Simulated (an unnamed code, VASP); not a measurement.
# AgBr (Bromargyrite): VASP beside the unnamed code, part 2 of 2

One calculation is typed for both programs; each brings its own data sets and cutoff. How far apart do they land?

VASP 6.6.1 and the unnamed code.

So far: Starting point; VASP: band structure, PBE0.

## (3) the unnamed code: band structure, PBE0

Level of this step: the unnamed code beside VASP: Kohn-Sham DFT, plane waves, PBE0 (unnamed code).

The unnamed code runs on its default PAW (the set named soft_2) files.

The same cell, functional, mesh and smearing now go to the unnamed code, which takes its cutoff from its data sets.

Input file input.yaml:

```yaml
crystal:
  lattice:
    - [0.0, 2.88725, 2.88725]
    - [2.88725, 0.0, 2.88725]
    - [2.88725, 2.88725, 0.0]
  atoms:
    - { symbol: Ag, position: [0.0, 0.0, 0.0] }
    - { symbol: Br, position: [0.5, 0.5, 0.5] }
hamiltonian:
  xc: pbe0
  pseudopotentials: { kind: paw }
kpoints:
  mp_grid: { grid: [4, 4, 4] }
  band_path:
    path:
      - [0.0, 0.0, 0.0]
      - [0.5, 0.0, 0.5]
      - [0.5, 0.22222, 0.72222]
      - [0.40278, 0.34722, 0.75]
      - [0.125, 0.125, 0.25]
      - [0.27778, 0.27778, 0.27778]
      - [0.5, 0.5, 0.5]
      - [0.55556, 0.38889, 0.55556]
      - [0.58333, 0.25, 0.66667]
      - [0.5, 0.30556, 0.69444]
      - [0.48611, 0.48611, 0.52778]
      - [0.625, 0.25, 0.625]
      - [0.5, 0.0, 0.5]
    npoints: 1
scf:
  occupations: { method: gaussian, width: 0.03 }
  n_extra_bands: 7
output:
  forces: true
  stress: true
  eigenvalues: true
```

The run is started by

```
$ dft run input.yaml --threads 4 --pin off --max-ram 9216MiB --backend cpu --events-out ev --progress --plain --runs-dir out
```

Numbers of over 12 decimals in the logs are rounded to 6 here.

The log of the run:

```text
Warning: output.stress: scf.convergence.dr2_threshold = 1e-7 eV (the SCF's general default) is looser than the 2e-10 eV advised for a printed stress (1e-10 eV for each atom of the cell: 2). What an SCF threshold leaves in a stress goes as its square root, and in the free energy as the threshold itself, and one threshold admits the most on a small cell: [figures from the program's tests cut] Set scf.convergence.dr2_threshold to 2e-10 eV or tighter. The threshold is an SCF's pass mark: one that does not reach it within its budget of iterations ends unconverged, or closes short of it on a stop that the run arms, and scf.convergence.dr2_threshold's page says what that costs each kind of run
Warning: output.stress: scf.exx.energy_threshold = 1e-6 eV is looser than the 2e-8 eV advised for a stress under a hybrid functional (1e-8 eV for each atom of the cell: 2). Every SCF of the exchange loop can meet its threshold on dr2 while the loop round them stops early: no threshold on dr2 bounds what that leaves in the stress. Set scf.exx.energy_threshold to 2e-8 eV or tighter. The threshold is the loop's pass mark: a loop that does not reach it within its budget of cycles ends unconverged, and scf.exx.energy_threshold's page has the law
scf.n_extra_bands = 7 over 13 filled bands (N_el = 26.0): the run solves 20 bands
Engine: dft, aarch64-unknown-linux-gnu
Pseudopotentials: kind: paw
Pseudopotential: Ag, paw, valence charge 19, recommended cutoff 420 eV (normal), Ag.paw
Pseudopotential: Br, paw, valence charge 7, recommended cutoff 420 eV (normal), Br.paw
Functional definition: PBE0
  parameter a = 0.25
  parameter kappa = 0.804
  parameter beta = 0.066725
  exchange = (1 - a)*pbe_x(kappa = kappa, mu = beta*pi^2/3) + a*exact_x
  correlation = pbe_c(beta = beta)
Crystal: 2 atoms, lattice volume = 48.137 Å³
Basis set: ecut = 420 eV, 941 PW (Γ), exchange–correlation on 60×60×60 points (8 copies of the dense FFT grid, shifted against one another)
Bands: 20, of which v1, the nominal top of the filled ones, is band 13 counted from 1 (12 counted from 0)
Symmetry: 48 space group operations
Space group: Fm-3m (ITA 225), of the structure as read, at distance tolerance 3.6e-5 Å
k-points: 8 of 64
Non-local potential: Ag, projectors of the file, l = 0: 3, l = 1: 2, l = 2: 2, l = 3: 1
Non-local potential: Br, projectors of the file, l = 0: 2, l = 1: 2, l = 2: 2
PAW form: soft (Blöchl's): semilocal exchange-correlation on the pseudo side does not see the compensation charge
PAW frozen core: Ag, regenerated for the run's functional, and the local potential with it (the file was generated under x = pbe(κ = 0.804, μ = 0.219515), c = pbe(β = 0.066725))
PAW frozen core: Br, regenerated for the run's functional, and the local potential with it (the file was generated under x = pbe(κ = 0.804, μ = 0.219515), c = pbe(β = 0.066725))
PAW one-centre angular grid: Ag, 590 points (default); XC on 64 Gauss nodes
PAW one-centre angular grid: Br, 110 points (default); XC on 64 Gauss nodes
Initial density: superposition of atomic densities (neutral atoms: chi_scale 0, normalization atom), corrected by the library's trained network
Initial wavefunctions: pseudopotential atomic-orbital guess
Functional: x = pbe(κ = 0.804, μ = 0.219515), c = pbe(β = 0.066725), warm-up for x = 0.75 pbe(κ = 0.804, μ = 0.219515) + 0.25 exact, c = pbe(β = 0.066725)
SCF iter   1: F=—  HF=-10374.332635 eV  |F-HF|=—  |Δ(HF+E_count)|=         —  Δρ=1.38e-3  dr2=6.85e-4  ethr=1.77e-3  ⟨swp⟩=10.0  Hψ=760  notcnv=0
preconditioner: auto → none  [insulator: Δε(μ)=0.655 eV  Ē_g=13.212 eV  σ=0.030 eV  W_gap=1.00  n_scr=14 (ndim 8)  ℏωp=22.7 eV  f_vac=0.025  D(μ)=0.00/eV (n_scr^D=0)]
iter 2 solved again at ethr=2.38e-7 eV; its pass at ethr=2.63e-6 eV (dr2=6.19e-5 eV) is discarded
SCF iter   2: F=—  HF=-10374.332773 eV  |F-HF|=—  |Δ(HF+E_count)|=   1.38e-4  Δρ=4.04e-4  dr2=6.19e-5  ethr=2.38e-7  ⟨swp⟩=2.2  Hψ=703  notcnv=0  defer=1
SCF iter   3: F=-10374.332782 eV  HF=-10374.332777 eV  |F-HF|=4.43e-6  |Δ(HF+E_count)|=   4.33e-6  Δρ=1.89e-4  dr2=1.05e-5  ethr=2.38e-7  ⟨swp⟩=3.0  Hψ=313  notcnv=0
SCF 1 stopped early in 3 iterations: F = -10374.332782 eV  dr2 = 1.05e-5
  greatest PAW one-centre occupation: 1.000 electrons in one spin orbital (limit 2), on the Ag atom at site 0 (counted from 0), in its partial waves of l = 0
Initial density: handed on by an earlier stage of this run
Initial wavefunctions: those handed on with the density
Functional: x = 0.75 pbe(κ = 0.804, μ = 0.219515) + 0.25 exact, c = pbe(β = 0.066725)
Frozen-core exchange: fock
SCF iter   1: F=—  HF=-10379.023100 eV  |F-HF|=—  |Δ(HF+E_count)|=         —  Δρ=8.29e-3  dr2=3.29e-2  ethr=4.03e-7  ⟨swp⟩=6.0  Hψ=754  notcnv=0
preconditioner: auto → none  [insulator: Δε(μ)=2.686 eV  Ē_g=16.016 eV  σ=0.030 eV  W_gap=1.00  n_scr=14 (ndim 8)  ℏωp=22.7 eV  f_vac=0.025  D(μ)=0.00/eV (n_scr^D=0)]
SCF iter   2: F=—  HF=-10379.014468 eV  |F-HF|=—  |Δ(HF+E_count)|=   8.63e-3  Δρ=3.39e-3  dr2=4.94e-3  ethr=4.03e-7  ⟨swp⟩=5.0  Hψ=517  notcnv=0
SCF iter   3: F=—  HF=-10379.025869 eV  |F-HF|=—  |Δ(HF+E_count)|=   1.14e-2  Δρ=2.17e-3  dr2=1.93e-3  ethr=4.03e-7  ⟨swp⟩=4.4  Hψ=467  notcnv=0
SCF iter   4: F=—  HF=-10379.025430 eV  |F-HF|=—  |Δ(HF+E_count)|=   4.39e-4  Δρ=7.64e-4  dr2=2.22e-4  ethr=4.03e-7  ⟨swp⟩=3.1  Hψ=366  notcnv=0
SCF iter   5: F=—  HF=-10379.025810 eV  |F-HF|=—  |Δ(HF+E_count)|=   3.80e-4  Δρ=4.18e-4  dr2=8.13e-5  ethr=4.03e-7  ⟨swp⟩=3.2  Hψ=331  notcnv=0
SCF iter   6: F=-10379.025788 eV  HF=-10379.025788 eV  |F-HF|=1.10e-7  |Δ(HF+E_count)|=   2.17e-5  Δρ=3.32e-5  dr2=1.38e-6  ethr=2.86e-7  ⟨swp⟩=3.0  Hψ=315  notcnv=0
SCF 2 stopped early in 6 iterations: F = -10379.025788 eV  dr2 = 1.38e-6
  greatest PAW one-centre occupation: 1.001 electrons in one spin orbital (limit 2), on the Ag atom at site 0 (counted from 0), in its partial waves of l = 1
hybrid outer 1: dexx = +1.449e-2 eV, tail = 2.69e-5 eV
Frozen-core exchange: fock
SCF iter   1: F=—  HF=-10379.026186 eV  |F-HF|=—  |Δ(HF+E_count)|=         —  Δρ=6.56e-5  dr2=7.86e-7  ethr=5.18e-7  ⟨swp⟩=4.8  Hψ=455  notcnv=0
preconditioner: auto → none  [insulator: Δε(μ)=2.717 eV  Ē_g=15.932 eV  σ=0.030 eV  W_gap=1.00  n_scr=14 (ndim 8)  ℏωp=22.7 eV  f_vac=0.028  D(μ)=0.00/eV (n_scr^D=0)]
SCF iter   2: F=—  HF=-10379.026186 eV  |F-HF|=—  |Δ(HF+E_count)|=   1.46e-7  Δρ=1.65e-5  dr2=9.82e-8  ethr=2.78e-9  ⟨swp⟩=3.0  Hψ=321  notcnv=0
SCF iter   3: F=—  HF=-10379.026186 eV  |F-HF|=—  |Δ(HF+E_count)|=   3.05e-7  Δρ=5.29e-6  dr2=2.05e-8  ethr=1.70e-10  ⟨swp⟩=3.5  Hψ=351  notcnv=0  defer=1
SCF iter   4: F=-10379.026186 eV  HF=-10379.026186 eV  |F-HF|=3.46e-10  |Δ(HF+E_count)|=   5.74e-9  Δρ=1.29e-6  dr2=2.06e-9  ethr=6.02e-11  ⟨swp⟩=3.0  Hψ=345  notcnv=0
SCF 3 converged in 4 iterations: F = -10379.026186 eV  dr2 = 2.06e-9
  Residual-converged pass: ⟨swp⟩=3.0  Hψ=289  notcnv=0  max |occ|·‖R‖ = 2.3e-6 eV (tolerance 2.4e-6 eV)  dr2=2.08e-9  dr2_onsite=7.80e-11  max |Δocc| = 0.0e0
hybrid outer 2: dexx = +6.466e-7 eV, tail = 2.55e-8 eV, Δε = 1.55e-3 eV (about 4.59e-5 eV left of the loop's levels)
NSCF: frozen V_eff on 13 k-points
hybrid SCF converged: 2 outer / 10 inner (+3 warm-up), last move |dexx| = 6.47e-7 eV, tail = 2.55e-8 eV
Stability not checked: this state was not tested for a lower state beside it, because the functional holds exact exchange (a hybrid, or Hartree-Fock), whose exchange loop this test does not read (fock_operator; see scf.lower_state_search)
Free energy (F): -10379.026186 eV
Frozen-core exchange: fock
Harris-Foulkes:  -10379.026186 eV  (|F-HF|=3.46e-10)
Internal energy: -10379.026186 eV  (E = F + TS)
E sigma→0 (E₀):  -10379.026186 eV
Fermi energy:    7.988921 eV
--- Per-component energies (eV) ---
  E_band       = -435.404186
  E_kinetic    = 662.653877
  E_local      = -3357.643324  (includes V_loc(G=0)·N_el)
  E_nonlocal   = 155.127116
  E_hartree    = 1472.187115
  E_xc         = -343.287577
  E_vxc        = -258.939607  (∫ρ·V_xc dr)
  E_exx        = -104.351050  (= α·E_x^exact, valence–valence)
  E_paw        = -6157.581200  (= ΣΔE_a)
  E_vpaw       = -372.274584  (= ΣTr[D̂ρ^β])
  E_aug_tail   = 0.000312  (compensation charges beyond the density's cutoff)
  E_ewald      = -2705.201259
  E_core_change = -0.930198  (= ΣΔE_core)
  E_smearing   = -0.000000  (= −TS)
  E_closure    = 0.000001  (closes the sum)
  Σ components = -10379.026186   (vs F -10379.026186, Δ=0.00e0)
--- Forces (eV/Å), atoms counted from 1 ---
  atom   1  Ag    -0.00000000    -0.00000000     0.00000000
  atom   2  Br     0.00000000    -0.00000000     0.00000000
  max |Σ_I F_I| component: 1.51e-30 eV/Å
--- Stress (GPa, compression-positive) ---
        1.298283      -0.000000      -0.000000
        0.000000       1.298283      -0.000000
       -0.000000       0.000000       1.298283
  P = ⅓ Tr σ = 1.2983 GPa (12.983 kbar)
--- Band table (eV; the first three rows and the last of 8) ---
  k-point 0: bands = [... 9 lower, 3.3143, 4.8616, 4.8616, 4.8616, 9.3474, 18.7000, 18.7000, 18.7000, ... 3 higher]
  k-point 1: bands = [... 9 lower, 3.4550, 4.0482, 5.8791, 5.8791, 11.5542, 15.9768, 17.0903, 17.0903, ... 3 higher]
  k-point 2: bands = [... 9 lower, 3.6053, 4.0994, 6.6298, 6.6298, 12.3476, 15.5855, 15.5855, 15.6952, ... 3 higher]
  k-point 7: bands = [... 9 lower, 3.7061, 4.0105, 4.0105, 5.0352, 12.5974, 16.0176, 16.3979, 16.3979, ... 3 higher]
```

Elapsed: 16 s, on 4 threads of Arm Neoverse V1, shared host; peak memory 0.65 GiB.

## (4) Comparison

Known differences besides the PAW data sets themselves: exact exchange at q = 0 is treated differently, which shows on coarse meshes; VASP keeps PBE cores, the unnamed code makes them for the functional; the data sets hold 26 valence electrons in the unnamed code (default PAW (the set named soft_2) files) and 18 in VASP; the cutoff is 420 eV in the unnamed code and 350 eV in VASP; VASP takes a coarser grid for exact exchange (PRECFOCK = Fast). Total energies have different zeros and are not compared.

Compared:

```tsv
quantity	unnamed code	VASP	difference
gap over the path points (eV)	2.718	2.708	+0.009
```

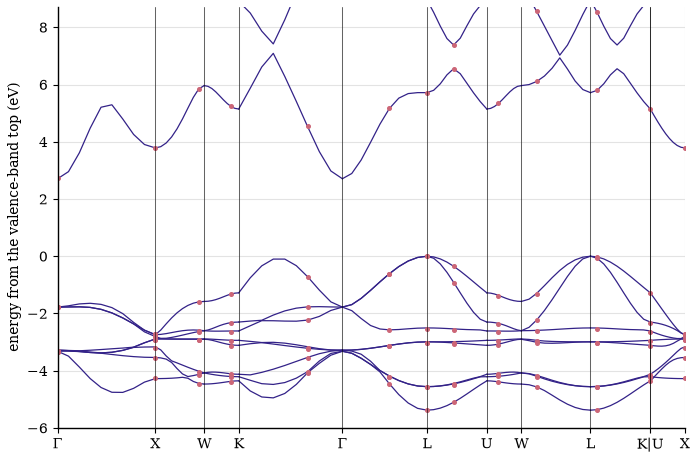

Bands from VASP (lines) and levels from the unnamed code (dots). Dots without a line are higher empty bands that the VASP plot leaves out.

Levels at points of the path, from each program's valence-band top (eV; 4 filled, then empty):

```tsv
k (reciprocal lattice)	unnamed code	VASP
0.000 0.000 0.000	-3.32 -1.77 -1.77 -1.77 2.72 12.07 12.07	-3.28 -1.78 -1.78 -1.78 2.71 12.06 12.06
0.500 0.000 0.500	-2.92 -2.84 -2.73 -2.73 3.79 9.00 11.30	-2.89 -2.81 -2.74 -2.74 3.79 9.01 11.30
0.500 0.222 0.722	-2.92 -2.65 -2.60 -1.61 5.85 9.54 9.58	-2.89 -2.63 -2.58 -1.59 5.84 9.53 9.58
0.403 0.347 0.750	-2.97 -2.64 -2.34 -1.33 5.24 8.93 10.36	-2.94 -2.61 -2.32 -1.32 5.23 8.93 10.36
0.125 0.125 0.250	-3.20 -2.24 -1.77 -0.72 4.53 10.11 10.23	-3.16 -2.23 -1.77 -0.72 4.51 10.11 10.23
0.278 0.278 0.278	-3.15 -2.59 -0.61 -0.61 5.18 9.16 10.17	-3.12 -2.57 -0.61 -0.61 5.16 9.16 10.17
0.500 0.500 0.500	-3.02 -2.53 0.00 0.00 5.72 8.96 8.96	-2.99 -2.50 0.00 0.00 5.72 8.96 8.96
0.556 0.389 0.556	-3.02 -2.56 -0.92 -0.35 6.56 7.39 9.67	-2.98 -2.54 -0.91 -0.35 6.55 7.38 9.66
0.583 0.250 0.667	-2.96 -2.64 -2.36 -1.37 5.34 8.96 10.31	-2.93 -2.61 -2.35 -1.36 5.34 8.96 10.31
0.500 0.306 0.694	-2.97 -2.61 -2.24 -1.31 6.11 8.56 9.86	-2.94 -2.59 -2.23 -1.30 6.11 8.55 9.86
```

Among the levels compared (up to four filled and three empty ones at each point), filled levels agree within 33 meV and empty ones within 21 meV.

## (5) Outcome

| Item | Value |
| --- | --- |
| difference in gap over the path points (band structure, PBE0) | 0.0092 eV |

The difference in gap over the path points is 0.0092 eV (band structure, PBE0), within the 0.08 eV picked in this series as the mark of a large difference. Differences of this kind measure data sets and numerical settings, not the functional's error against experiment.

[Lines on the potential files, build, host, timing and source positions are cut from VASP's logs without a mark.]

[Logs are printed without paths, hosts, clocks, repeated set-up lines and the standing remarks that a program may print on its own settings, such as how far it seeks lower states.]

[Hosts, paths, dates, database ids (printed as entryN), source tags and the programs' standing remarks are cut or masked in the printed files.]
